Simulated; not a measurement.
# Phonon transport in ZnO (zincite, P6_3mc), part 3 of 4

How well does the lattice of ZnO (zincite) conduct heat?

Experimental results on record:
- thermal conductivity 60 W/m/K near room temperature (given in “Combining the AFLOW GIBBS and Elastic Libraries to efficiently and robustly screen thermo-mechanical properties of solids”, 2017, arXiv:1611.05714)

DFT LDA, scalar-relativistic, plane waves, PAW; PAW set soft_1.

So far, κ at 300 K (relaxation time) (W/m/K): step 5 (a cheap rung) 41.4. Also highest frequency (cm⁻¹): step 5 558. The relaxed cell has a = 3.187, c = 5.152 Å (conventional setting).

### 6. Anharmonic force constants and conductivity, k-mesh 9×9×6, third order supercell 3×3×2

Pairs of atoms inside the cutoff are displaced in a supercell, the forces give the cubic constants, and these give the three-phonon rates of the Boltzmann equation.

Contents of input.yaml:

```yaml
crystal:
  lattice:
    - [3.1874549898, 0.0, 0.0]
    - [-1.5937274949, 2.7604169946, 0.0]
    - [0.0, 0.0, 5.1524030769]
  atoms:
    - { symbol: Zn, position: [0.3333333333, 0.6666666667, 0.5002724439] }
    - { symbol: Zn, position: [0.6666666667, 0.3333333333, 0.0002724439] }
    - { symbol: O, position: [0.6666666667, 0.3333333333, 0.3787375561] }
    - { symbol: O, position: [0.3333333333, 0.6666666667, 0.8787375561] }
kpoints:
  mp_grid: { grid: [9, 9, 6] }
hamiltonian:
  xc: lda
  pseudopotentials: { kind: paw, paw: { folder: soft_1 }, xc_functional: pbe }
scf:
  occupations: { method: fixed }
  lower_state_search: "off"
output:
  eigenvalues: true
phonons:
  method: fd
  dielectric: true
  supercell: [3, 3, 2]
  temperatures: { t_max: 1000, t_step: 50 }
  qpath:
    path:
      - [[0.0, 0.0, 0.0], [0.5, 0.0, 0.0], [0.33333333, 0.33333333, 0.0], [0.0, 0.0, 0.0], [0.0, 0.0, 0.5], [0.5, 0.0, 0.5], [0.33333333, 0.33333333, 0.5], [0.0, 0.0, 0.5]]
      - [[0.5, 0.0, 0.5], [0.5, 0.0, 0.0]]
      - [[0.33333333, 0.33333333, 0.0], [0.33333333, 0.33333333, 0.5]]
    npoints: 10
  third_order: { supercell: [3, 3, 2], pair_cutoff: 3.352 }
  lattice_thermal_conductivity:
    qmesh: [17, 17, 9]
    temperatures: [100.0, 150.0, 200.0, 300.0, 400.0, 500.0, 600.0, 800.0]
    isotope_mass_variance:
      - { species: O, variance: 3.359e-05 }
      - { species: Zn, variance: 0.0005982 }
```

On the command line:

```bash
dft run input.yaml --threads 18 --pin off --max-ram 92160MiB --backend cuda --events-out ev --progress --plain --runs-dir out --max-vram 78GiB
```

Numbers of over 12 decimals in the logs are rounded to 6 here.

What it wrote:

```text
[...]
Crystal: 72 atoms, lattice volume = 816.021 Å³
Basis set: ecut = 420 eV, 15935 PW (Γ)
Bands: 396, of which v1, the nominal top of the filled ones, is band 324 counted from 1 (323 counted from 0)
Symmetry: 216 space group operations
k-points: 6 of 27 (time reversal used)
[...]
SCF iter   1: F=—  HF=-136871.196340 eV  |F-HF|=—  |Δ(HF+E_count)|=         —  Δρ=6.66e-8  dr2=3.50e-11  ethr=1.00e-12  ⟨swp⟩=3.0  Hψ=5862  notcnv=0
[...]
SCF iter   2: F=-136871.196340 eV  HF=-136871.196340 eV  |F-HF|=2.91e-11  |Δ(HF+E_count)|=  5.82e-11  Δρ=4.06e-8  dr2=1.52e-11  ethr=1.00e-12  ⟨swp⟩=2.0  Hψ=4344  notcnv=0
SCF 1 converged in 2 iterations: F = -136871.196340 eV  dr2 = 1.52e-11
[...]
Crystal: 4 atoms, lattice volume = 45.334 Å³
Basis set: ecut = 420 eV, 881 PW (Γ), exchange–correlation on 48×48×72 points (8 copies of the dense FFT grid, shifted against one another)
Bands: 22, of which v1, the nominal top of the filled ones, is band 18 counted from 1 (17 counted from 0)
Symmetry: 12 space group operations
k-points: 140 of 486 (irreducible under 2 space group operations, time reversal used)
[...]
SCF iter   1: F=—  HF=-7603.955226 eV  |F-HF|=—  |Δ(HF+E_count)|=         —  Δρ=1.38e-6  dr2=6.66e-10  ethr=1.63e-7  ⟨swp⟩=3.2  Hψ=23711  notcnv=0  defer=275
[...]
SCF 2 converged in 4 iterations: F = -7603.955354 eV  dr2 = 2.01e-11
[...]
5.064467     0.000000     0.000000
        0.000000     5.064467     0.000000
        0.000000     0.000000     5.118696
  ε⁰ (static dielectric tensor): not given — the deck does not say what the cell's rigid motions are, and on a molecule in a box or a wire the rigid rotations would enter the sum over the modes at Γ. For a crystal or a slab, whose only rigid motions are the translations, set phonons.rigid_motions: translations.
  Born effective charges Z* (e; rows j = field, columns β = displacement):
    site 0:
         2.07847    0.00000    0.00000
         0.00000    2.07847    0.00000
         0.00000    0.00000    2.13528
    site 1:
         2.07847    0.00000    0.00000
         0.00000    2.07847    0.00000
         0.00000    0.00000    2.13528
    site 2:
        -2.07847    0.00000   -0.00000
        -0.00000   -2.07847   -0.00000
        -0.00000   -0.00000   -2.13528
    site 3:
        -2.07847   -0.00000   -0.00000
        -0.00000   -2.07847   -0.00000
         0.00000   -0.00000   -2.13528
  Z* charge neutrality: 1.147e-3 e pre-enforcement
[...]
optical modes at Γ without the LO–TO term, one row a degenerate level:
      ω (cm⁻¹)  modes    IR ((D/Å)²/amu)
         90.02      2             0.0000
        260.90      1             0.0000
        389.93      1            16.3673
        408.50      2            31.0159
        441.23      2             0.0000
        552.94      1             0.0000
  optical modes at Γ + LO–TO along q̂ = [1.0000, 0.0000, 0.0000]:
      ω (cm⁻¹)  modes    IR ((D/Å)²/amu)
         90.02      2             0.0000
        260.90      1             0.0000
        389.93      1            16.3673
        408.50      1            15.5079
        441.23      2             0.0000
        552.94      1             0.0000
        557.61      1            15.5079
  optical modes at Γ + LO–TO along q̂ = [0.0000, 1.0000, 0.0000]:
      ω (cm⁻¹)  modes    IR ((D/Å)²/amu)
         90.02      2             0.0000
        260.90      1             0.0000
        389.93      1            16.3673
        408.50      1            15.5079
        441.23      2             0.0000
        552.94      1             0.0000
        557.61      1            15.5079
  optical modes at Γ + LO–TO along q̂ = [0.0000, 0.0000, 1.0000]:
      ω (cm⁻¹)  modes    IR ((D/Å)²/amu)
         90.02      2             0.0000
        260.90      1             0.0000
        408.50      2            31.0159
        441.23      2             0.0000
        549.99      1            16.3673
        552.94      1             0.0000
[...]
100.00          140.0297        149.1810           6          converged          7.881e-1
      150.00           94.2968        100.2002           7          converged          7.291e-1
      200.00           69.1949         73.4339           7          converged          7.083e-1
      300.00           44.7643         47.4836           7          converged          6.941e-1
      400.00           33.2356         35.2652           7          converged          6.894e-1
      500.00           26.5388         28.1705           7          converged          6.872e-1
      600.00           22.1456         23.5152           7          converged          6.859e-1
      800.00           16.7077         17.7494           7          converged          6.844e-1
```

It took 11 min on 1 × NVIDIA GB200 with 18 threads of Arm Neoverse V2, shared host; peak memory 3.9 GiB; 2.2 h of CPU time.

Numbers from this step:

| Item | Value |
| --- | --- |
| zero-point energy | 0.2404 eV/cell |
| highest frequency | 561.8 cm⁻¹ |
| Debye temperature from the second moment | 685 K |
| κ at 300 K (relaxation time) | 44.76 W/m/K |
| κ at 300 K (full solution) | 47.48 W/m/K |
| mean free path at half of κ | 74.2 nm |
| share of κ above the three lowest branches | 0.271 |
| third-order blocks | 616 |
| periodic aliases dropped | 24 |
| largest relative sum-rule correction | 0.2669 |
| displaced cells, third order | 436 |

LO-TO term included. Phonon branches along the path, in cm⁻¹:

```csv
point,branch 1,branch 2,branch 3,branch 4,branch 9,branch 10,branch 11,branch 12
Γ,0,0,0,90,441,441,553,558
M,87,124,142,165,491,505,553,556
K,140,143,143,180,492,528,528,536
Γ,0,0,0,90,441,441,553,558
A,68,68,68,68,425,425,556,556
L,114,114,119,119,470,470,561,561
H,97,97,164,164,516,516,539,539
A,68,68,68,68,425,425,556,556
jump to L,114,114,119,119,470,470,561,561
M,87,124,142,165,491,505,553,556
jump to K,140,143,143,180,492,528,528,536
H,97,97,164,164,516,516,539,539
```

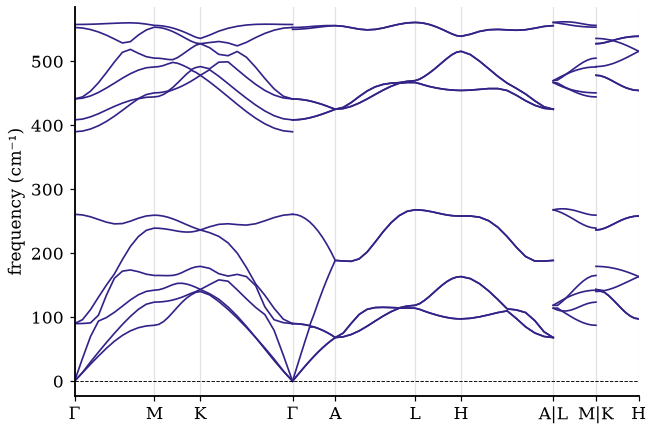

Phonon branches along the path.

W/m/K. Kappa, by row:

```csv
T (K),RTA xx,RTA yy,RTA zz,full xx,full yy,full zz,coherence part xx,coherence part yy,coherence part zz,ending,iterations,least Ritz value
100,130.9,130.9,158.2,140.7,140.7,166.2,0.009324,0.009324,0.008783,converged,6,0.788
150,89.21,89.21,104.5,95.44,95.44,109.7,0.0227,0.0227,0.0203,converged,7,0.729
200,65.94,65.94,75.7,70.44,70.44,79.43,0.03833,0.03833,0.03514,converged,7,0.708
300,42.94,42.94,48.41,45.86,45.86,50.73,0.06694,0.06694,0.06509,converged,7,0.694
400,31.96,31.96,35.78,34.16,34.16,37.48,0.09023,0.09023,0.09114,converged,7,0.689
500,25.56,25.56,28.51,27.33,27.33,29.86,0.1096,0.1096,0.1134,converged,7,0.687
600,21.34,21.34,23.76,22.83,22.83,24.89,0.1265,0.1265,0.1328,converged,7,0.686
800,16.11,16.11,17.9,17.25,17.25,18.76,0.1551,0.1551,0.1658,converged,7,0.684
```

The lattice thermal conductivity by temperature:

```csv
temperature (K),RTA xx (W/m/K),RTA zz (W/m/K),full xx (W/m/K),full zz (W/m/K)
100,131,158,141,166
150,89.2,104,95.4,110
200,65.9,75.7,70.4,79.4
300,42.9,48.4,45.9,50.7
400,32.0,35.8,34.2,37.5
500,25.6,28.5,27.3,29.9
600,21.3,23.8,22.8,24.9
800,16.1,17.9,17.2,18.8
```

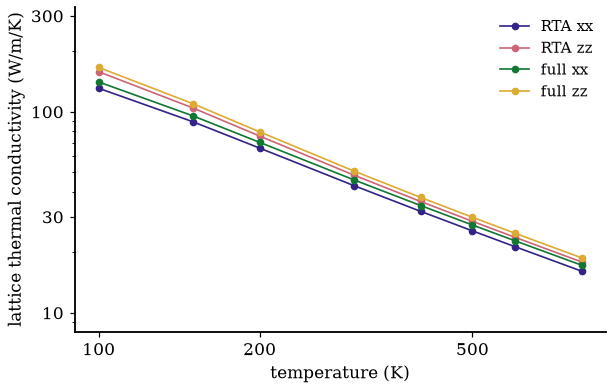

Lattice thermal conductivity, plotted against temperature.

The modes has structure finer than the step of the table below, so its rows give means over 25 cm⁻¹, whole bins alone (the curve runs from -10 to 589 cm⁻¹). Peaks (cm⁻¹: height): O 453.1: 0.0609, 551.0: 0.0883; Zn 103.0: 0.0504, 249.8: 0.0486, 453.1: 0.00911.

Phonopy on the run's constants, 21x21x11 mesh, Gaussian sigma 4.3 cm⁻¹. Table of modes by wavenumber; means over each step; values in 1/cm⁻¹/cell:

```csv
wavenumber (cm⁻¹),O,Zn
25,3.1e-4,0.00133
50,0.00111,0.00515
75,0.00294,0.0159
100,0.00662,0.0437
125,0.00504,0.0404
150,0.00305,0.0300
175,0.00124,0.0125
200,7.3e-4,0.00599
225,0.00109,0.0155
250,9.3e-4,0.0406
275,6.9e-5,0.00577
300,0,0
325,0,0
350,0,0
375,2.6e-5,5.4e-6
400,0.00252,5.6e-4
425,0.0170,0.00329
450,0.0500,0.00767
475,0.0400,0.00482
500,0.0273,0.00236
525,0.0131,5.0e-4
550,0.0633,0.00371
575,0.00360,2.3e-4
```

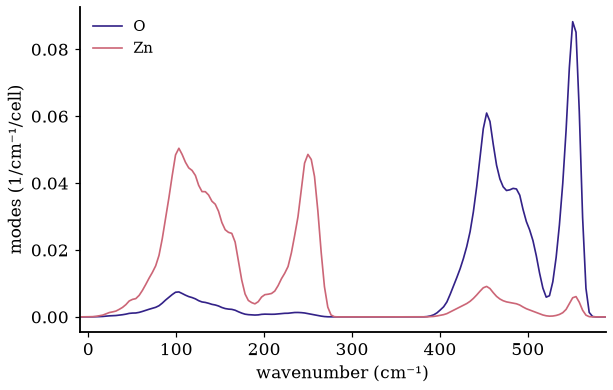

Modes, plotted against wavenumber.

Distinct triplets, nearest first. Third order norms, by row:

```csv
sites,side 1 (Å),side 2 (Å),side 3 (Å),norm of the 27 components (eV/Å³)
Zn-Zn-Zn,0,0,0,110
O-O-O,0,0,0,114.7
Zn-O-O,0,1.94,1.94,48.42
Zn-O-Zn,0,1.94,1.94,48.03
Zn-Zn-O,0,1.95,1.95,46.7
Zn-O-O,0,1.95,1.95,47.08
Zn-Zn-O,1.94,1.95,3.17,0.894
Zn-O-O,1.94,1.95,3.17,1.286
Zn-Zn-Zn,0,3.17,3.17,1.886
Zn-Zn-Zn,0,3.17,3.17,2.012
O-O-O,0,3.17,3.17,2.364
O-O-O,0,3.17,3.17,2.347
Zn-Zn-O,1.94,1.94,3.19,0.904
Zn-O-O,1.94,1.94,3.19,1.383
Zn-Zn-Zn,3.17,3.17,3.19,0.104
O-O-O,3.17,3.17,3.19,0.111
O-O-O,3.17,3.17,3.19,0.383
Zn-Zn-Zn,0,3.19,3.19,1.716
Zn-Zn-Zn,3.19,3.19,3.19,0.108
Zn-Zn-Zn,3.19,3.19,3.19,0.122
O-O-O,0,3.19,3.19,2.197
O-O-O,3.19,3.19,3.19,0.078
O-O-O,3.19,3.19,3.19,0.342
Zn-Zn-O,1.94,3.17,3.2,0.406
Zn-O-O,1.94,3.17,3.2,0.237
Zn-O-O,0,3.2,3.2,0.716
Zn-O-Zn,0,3.2,3.2,0.447
```

Born charge (rows field, columns displacement) (e), principal values of the symmetric part by kind of site:

```csv
atom,atoms with these values,low,middle,high,mean
Zn1,2,2.08,2.08,2.14,2.10
O3,2,-2.14,-2.08,-2.08,-2.10
```

In full for Zn1:

```
2.08 0.00 0.00
0.00 2.08 0.00
0.00 0.00 2.14
```

RTA, 300 K. Kappa by branch, by row:

```csv
branch (by rank),mean frequency (THz),mean rms speed (km/s),median lifetime (ps),share of kappa
1,2.69,1.63,18.2,0.215
2,3.02,1.91,16,0.266
3,3.73,1.7,11.9,0.248
4,4.35,1.91,8.41,0.113
5,6.41,2.54,3.44,0.11
6,7.44,1.16,2.15,0.013
7,13.24,1.18,1.7,0.004
8,13.54,1.33,1.87,0.007
9,14.22,1.35,3.27,0.01
10,14.68,1.69,3.16,0.014
11,16.32,0.8,1.33,0.001
12,16.61,0.5,0.955,0
```

Table of spectral kappa at 300 K by frequency; read off at these points; values in W/m/K/THz:

```csv
frequency (THz),relaxation time (W/m/K/THz),full solution (W/m/K/THz)
1.2,13.5,14.0
2.0,12.3,13.0
4.0,6.25,6.73
6.0,1.11,1.11
8.0,0.143,0.170
10.0,0,0
12.0,0.00605,0.00647
14.0,0.689,0.762
16.0,0.0829,0.0690
```

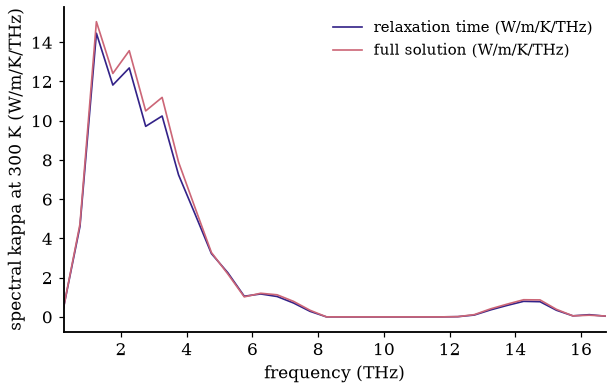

Spectral kappa at 300 K against frequency.

Relaxation-time solution. Table of share of κ carried by shorter paths by mean free path:

```csv
mean free path (nm),100 K,300 K,800 K
0.464,0,0,0.002
1,0,0.001,0.012
1.47,0,0.002,0.022
3.16,0,0.012,0.071
4.64,0,0.021,0.099
10,0.002,0.059,0.263
21.5,0.007,0.163,0.499
31.6,0.016,0.291,0.605
68.1,0.109,0.481,0.765
100,0.193,0.585,0.828
215,0.317,0.746,0.88
316,0.379,0.826,0.922
681,0.59,0.866,0.972
1470,0.751,0.913,1
2150,0.801,0.969,1
4640,0.89,1,1
6810,0.89,1,1
14700,1,1,1
```

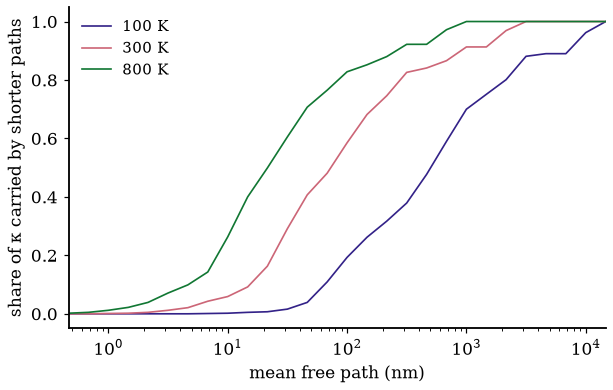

Share of κ carried by shorter paths against mean free path.

(Part 3 of 4 ends here.)

[Logs are printed without paths, hosts, clocks, repeated set-up lines and the standing remarks that a program may print on its own settings, such as how far it seeks lower states.]

[Hosts, paths, dates, database ids (printed as entryN), source tags and the programs' standing remarks are cut or masked in the printed files.]

[A step with changed settings may run another functional than the one named; its input shows which.]
